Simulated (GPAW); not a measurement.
**O K ELNES/XANES of Li2O (Fm-3m) from DFT**

How does the O K edge of Li2O (Fm-3m) move when the bonds are compressed or stretched?

Method: X-ray absorption from dipole matrix elements to empty bands, plane-wave PAW PBE, in GPAW 26.7.0.

## (1) Starting point

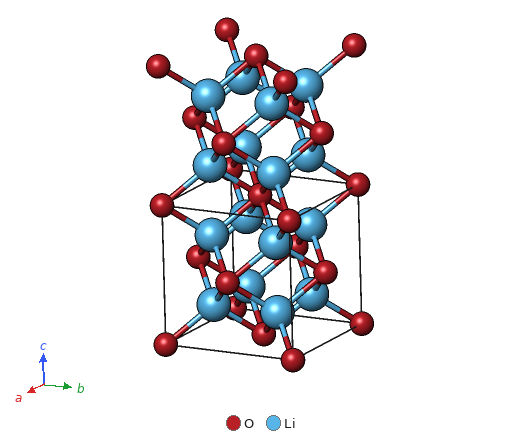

The cell as given, slightly off an axis (oxygen red, lithium blue). 1×1×2 cells are drawn. This picture shows the conventional cell, with its axes. Some periodic images of atoms are drawn too.

As a file:

```cif
data_structure
_symmetry_space_group_name_H-M 'P 1'
_symmetry_Int_Tables_number 1
_cell_length_a 3.2598
_cell_length_b 3.2598
_cell_length_c 3.2598
_cell_angle_alpha 60.000
_cell_angle_beta 60.000
_cell_angle_gamma 60.000
_cell_volume 24.49
loop_
_atom_site_label
_atom_site_type_symbol
_atom_site_fract_x
_atom_site_fract_y
_atom_site_fract_z
_atom_site_occupancy
O1 O 0.00000 0.00000 0.00000 1
Li2 Li 0.75000 0.75000 0.75000 1
Li3 Li 0.25000 0.25000 0.25000 1
```

## (2) Ground state of the crystal

The ground state comes first: it tells whether the system has a gap, which decides how the excited electron is treated.

Input file scf.py:

```python
import numpy as np
from ase import Atoms
from ase.parallel import parprint, paropen
from gpaw import GPAW, PW, FermiDirac, Mixer, MixerDif, setup_paths
from gpaw.test import gen
setup_paths.insert(0, '.')
gen('O', name='nch1s', xcname='PBE', corehole=(1, 0, 0), write_xml=True)
from gpaw.mpi import world
world.barrier()

atoms = Atoms('OLi2',
    cell=[[0, 2.305, 2.305],
     [2.305, 0, 2.305],
     [2.305, 2.305, 0]],
    scaled_positions=[[0, 0, 0],
     [0.75, 0.75, 0.75],
     [0.25, 0.25, 0.25]],
    pbc=True)
atoms.calc = calc = GPAW(legacy_gpaw=True, mode=PW(500), xc='PBE', setups={0: 'nch1s'},
    kpts={'size': (9, 9, 9), 'gamma': True}, occupations=FermiDirac(0.05),
    charge=0, mixer=Mixer(0.1, 5, 50), maxiter=150,
    convergence={'density': 0.0001}, txt='scf.txt')
energy = atoms.get_potential_energy() + calc.get_reference_energy()
ef = calc.get_fermi_level()
out = dict(energy=energy, fermi=ef, forces=atoms.get_forces().tolist())
parprint(f'all-electron energy {energy:.4f} eV, Fermi level {ef:.4f} eV')
ev = np.array([[calc.get_eigenvalues(k, s) for k in range(len(calc.get_ibz_k_points()))] for s in range(calc.get_number_of_spins())])
out['homo'], out['lumo'], out['counts'] = ev[ev < ef].max(), ev[ev > ef].min(), sorted(set((ev < ef).sum((0, 2)).tolist()))
out['filled'] = (ev[:, 0] < ef).sum(1).tolist()
import json
with paropen('out.json', 'w') as f:
    json.dump(out, f)
```

Run with:

```bash
OMP_NUM_THREADS=1 mpirun -n 2 gpaw python scf.py
```

Numbers of over 12 decimals in the logs are rounded to 6 here.

What it wrote:

```text
Input parameters:
  convergence: {density: 0.0001}
  kpts: {gamma: True,
         size: (9, 9, 9)}
  maxiter: 150
  mixer: {backend: pulay,
          beta: 0.1,
          method: separate,
          nmaxold: 5,
          weight: 50}
  mode: {ecut: 500.0,
         name: pw}
  occupations: {fixmagmom: False,
                name: fermi-dirac,
                width: 0.05}
  setups: {0: nch1s}
  xc: PBE

Initialize ...

[... PAW data sets ...]

Reference energy: -2446.428056  # eV

Spin-paired calculation

[... convergence settings ...]
Symmetries present (total): 48
  [... symmetry matrices ...]

729 k-points: 9 x 9 x 9 Monkhorst-Pack grid
35 k-points in the irreducible part of the Brillouin zone
       k-points in crystal coordinates                weights
   0:     0.00000000    0.00000000    0.00000000          1/729
   1:     0.11111111    0.11111111    0.00000000          6/729
   2:     0.11111111    0.11111111    0.11111111          8/729
   3:     0.22222222    0.11111111    0.11111111         12/729
   4:     0.22222222    0.22222222    0.00000000          6/729
   5:     0.22222222    0.22222222    0.11111111         24/729
   6:     0.22222222    0.22222222    0.22222222          8/729
   7:     0.33333333    0.22222222    0.11111111         24/729
   8:     0.33333333    0.22222222    0.22222222         24/729
   9:     0.33333333    0.33333333   -0.33333333         12/729
          ...
  34:     0.44444444    0.44444444    0.44444444          8/729

Wave functions: Plane wave expansion
  Cutoff energy: 500.000 eV
  Number of coefficients (min, max): 609, 634
  Pulay-stress correction: 0.000000 eV/Ang^3 (de/decut=0.000000)
  Using FFTW library
  Wavefunction extrapolation:
    Improved wavefunction reuse through dual PAW basis

Occupation numbers: Fermi-Dirac:
  width: 0.0500  # eV

Eigensolver
   Davidson(niter=2)

Densities:
  Coarse grid: 18*18*18 grid
  Fine grid: 36*36*36 grid
  Total Charge: 0.000000

Density mixing:
  Method: separate
  Backend: pulay
  Linear mixing parameter: 0.1
  old densities: 5
  Width of damping distribution: 1.1
  Damping of long wavelength oscillations: 50

[... Hamiltonian set-up ...]
Number of atoms: 3
Number of atomic orbitals: 12
Number of bands in calculation: 9
Number of valence electrons: 8
Bands to converge: occupied

... initialized

Initializing position-dependent things.

Density initialized from atomic densities
Creating initial wave functions:
  9 bands from LCAO basis set

                  Li

           Li

       O

Atomic positions and initial magnetic moments

Positions:
   0 O      0.000000    0.000000    0.000000    ( 0.0000,  0.0000,  0.0000)
   1 Li     3.457500    3.457500    3.457500    ( 0.0000,  0.0000,  0.0000)
   2 Li     1.152500    1.152500    1.152500    ( 0.0000,  0.0000,  0.0000)

Unit cell:
           periodic     x           y           z      points  spacing
  1. axis:    yes    0.000000    2.305000    2.305000    18     0.1479
  2. axis:    yes    2.305000    0.000000    2.305000    18     0.1479
  3. axis:    yes    2.305000    2.305000    0.000000    18     0.1479

  Lengths:   3.259762   3.259762   3.259762
  Angles:   60.000000  60.000000  60.000000

Effective grid spacing dv^(1/3) = 0.1613

iter:   1   -14.778763
iter:   2   -14.394516   -1.96  -0.78
iter:   3   -14.017593   -1.81  -0.88
iter:   4   -13.992910   -2.61  -1.11
iter:   5   -13.999812   -3.06  -1.63
iter:   6   -13.999229   -4.42  -2.17
iter:   7   -13.998966c  -4.93  -2.37
iter:   8   -13.998965c  -6.91  -3.76
iter:   9   -13.998966c  -7.16  -3.87
iter:  10   -13.998966c  -7.92c -4.21c

Converged after 10 iterations.

Dipole moment: (-0.000000, -0.000000, -0.000000) |e|*Ang

Energy contributions relative to reference atoms: (reference = -2446.428056)

Kinetic:        +14.457762
Potential:      -12.341607
External:        +0.000000
XC:             -16.154444
Entropy (-ST):   -0.000000
Local:           +0.039324
SIC:             +0.000000
--------------------------
Free energy:    -13.998966
Extrapolated:   -13.998966

Showing only first 2 kpts
 Kpt  Band  Eigenvalues  Occupancy
  0     2      1.40548    2.00000
  0     3      1.40548    2.00000
  0     4      6.66806    0.00000
  0     5     13.37974    0.00000

  1     2      1.21916    2.00000
  1     3      1.21924    2.00000
  1     4      7.06884    0.00000
  1     5     13.49891    0.00000

Fermi level: 2.62051

Gap: 5.064 eV
Transition (v -> c):
  (s=0, k=0, n=3, [0.00, 0.00, 0.00]) -> (s=0, k=30, n=4, [0.44, 0.44, 0.00])
Direct/indirect transitions are different
Direct gap: 5.263 eV
Transition at: (s=0, k=0, n=3, [0.00, 0.00, 0.00])

Forces in eV/Ang:
  0 O     0.00000   -0.00000   -0.00000
  1 Li    0.00000   -0.00000    0.00000
  2 Li    0.00000    0.00000    0.00000
Scalar-relativistic atomic PBE calculation for O (Oxygen, Z=8)
Core hole in 1s state (1s occupation: 2.0)
300 radial gridpoints.
|------------------------------------------------|
|------------------------------------------------|
[... the atom generator's iteration count ...]

Energy contributions:
-------------------------
Kinetic:      +74.889487
XC:            -8.275248
Potential:   -141.614183
-------------------------
Total:        -74.999944

state      eigenvalue         ekin         rmax
-----------------------------------------------
1s^2.0 :   -18.913699    29.145489        0.129
2s^2.0 :    -0.880545     3.220963        0.871
2p^4.0 :    -0.331818     2.539146        0.819
-----------------------------------------------
(units: Bohr and Hartree)

Generating PAW setup
Kinetic energy of the core from tauc = 58.337696
Cutoffs:
rc(s)=1.300
rc(p)=1.130
rc(d)=1.170
rc(vbar)=1.300
rc(comp)=1.260
rc(nct)=1.300

Kinetic energy of the core states: 58.290978
Charge: 0.0
Core electrons: 2.0
Valence electrons: 6.0
Pseudo-core charge: 0.000736
Shape function alpha=6.299
Pseudo-electron charge 5.680117
state    eigenvalue         norm
--------------------------------
2s(2) :    -0.880545     1.081993
*s    :     0.119455
2p(4) :    -0.331818     0.878848
*p    :     0.668182
*d    :     0.000000
--------------------------------

Diagonalizing with gridspacing h=0.050

state   all-electron     PAW
-------------------------------
2s:      -0.880545    -0.881653
2p:      -0.331818    -0.335594
*d:                    0.049820
*f:                    0.077145
-------------------------------
all-electron energy -2460.4270 eV, Fermi level 2.6205 eV
```

Run time: 4 s. Hardware: 2 MPI ranks of Arm Neoverse V2, shared host; peak memory 0.16 GiB.

The mesh shows a gap of 5.06 eV, so the hole is first treated in a charged cell, without the excited electron.

## (3) Supercell without a hole, the energy reference

The photon energy needs a difference of total energies, so the cell and mesh of the coming hole run are first run without a hole.

Edit scf.py of step 2 so:

```diff
@@ -10,12 +10,27 @@
 
-atoms = Atoms('OLi2',
-    cell=[[0, 2.305, 2.305],
-     [2.305, 0, 2.305],
-     [2.305, 2.305, 0]],
+atoms = Atoms('O6Li12',
+    cell=[[-2.305, -2.305, -4.61],
+     [-2.305, -2.305, 4.61],
+     [-2.305, 4.61, 2.305]],
     scaled_positions=[[0, 0, 0],
-     [0.75, 0.75, 0.75],
-     [0.25, 0.25, 0.25]],
+     [0.66666667, 0, 0.33333333],
+     [0.5, 0.5, 0],
+     [0.33333333, 0, 0.66666667],
+     [0.16666667, 0.5, 0.33333333],
+     [0.83333333, 0.5, 0.66666667],
+     [0.875, 0.625, 0],
+     [0.54166667, 0.625, 0.33333333],
+     [0.375, 0.125, 0],
+     [0.20833333, 0.625, 0.66666667],
+     [0.04166667, 0.125, 0.33333333],
+     [0.70833333, 0.125, 0.66666667],
+     [0.625, 0.875, 0],
+     [0.29166667, 0.875, 0.33333333],
+     [0.125, 0.375, 0],
+     [0.95833333, 0.875, 0.66666667],
+     [0.79166667, 0.375, 0.33333333],
+     [0.45833333, 0.375, 0.66666667]],
     pbc=True)
 atoms.calc = calc = GPAW(legacy_gpaw=True, mode=PW(500), xc='PBE', setups={0: 'nch1s'},
-    kpts={'size': (9, 9, 9), 'gamma': True}, occupations=FermiDirac(0.05),
+    kpts={'size': (3, 3, 3), 'gamma': True}, occupations=FermiDirac(0.02),
     charge=0, mixer=Mixer(0.1, 5, 50), maxiter=150,
```

What it wrote:

```text
Input parameters:
  convergence: {density: 0.0001}
  kpts: {gamma: True,
         size: (3, 3, 3)}
  maxiter: 150
  mixer: {backend: pulay,
          beta: 0.1,
          method: separate,
          nmaxold: 5,
          weight: 50}
  mode: {ecut: 500.0,
         name: pw}
  occupations: {fixmagmom: False,
                name: fermi-dirac,
                width: 0.02}
  setups: {0: nch1s}
  xc: PBE

Initialize ...

[...]
--------------------------------
2s(2) :    -0.880545     1.081993
*s    :     0.119455
2p(4) :    -0.331818     0.878848
*p    :     0.668182
*d    :     0.000000
--------------------------------

Diagonalizing with gridspacing h=0.050

state   all-electron     PAW
-------------------------------
2s:      -0.880545    -0.881653
2p:      -0.331818    -0.335594
*d:                    0.049820
*f:                    0.077145
-------------------------------
all-electron energy -14762.5722 eV, Fermi level 2.6205 eV
[key lines of the parts left out:]
Converged after 13 iterations.
Dipole moment: (0.000000, -0.000000, 0.000000) |e|*Ang
Free energy:    -84.004436
Fermi level: 2.62049
```

The job ended after 16 s (2 MPI ranks; peak memory 0.27 GiB; 32 s of CPU time).

Reference energy: -14762.572 eV with the cores included.

(Continued in part 2 of 3.)

[Banner, clock and machine lines of the logs are left out without a mark of their own.]

[Logs are printed without paths, hosts, clocks, repeated set-up lines and the standing remarks that a program may print on its own settings, such as how far it seeks lower states.]

[Hosts, paths, dates, database ids (printed as entryN), source tags and the programs' standing remarks are cut or masked in the printed files.]

[Lists of maxima count a maximum above −3 eV only where it reaches 4 % of the highest in the window and stands out from its surroundings by 2 % of it (1.5 % where it reaches 55 %); shoulders and weaker maxima are passed over, and of the rest the first, up to two pre-edge ones and the few strongest are named.]
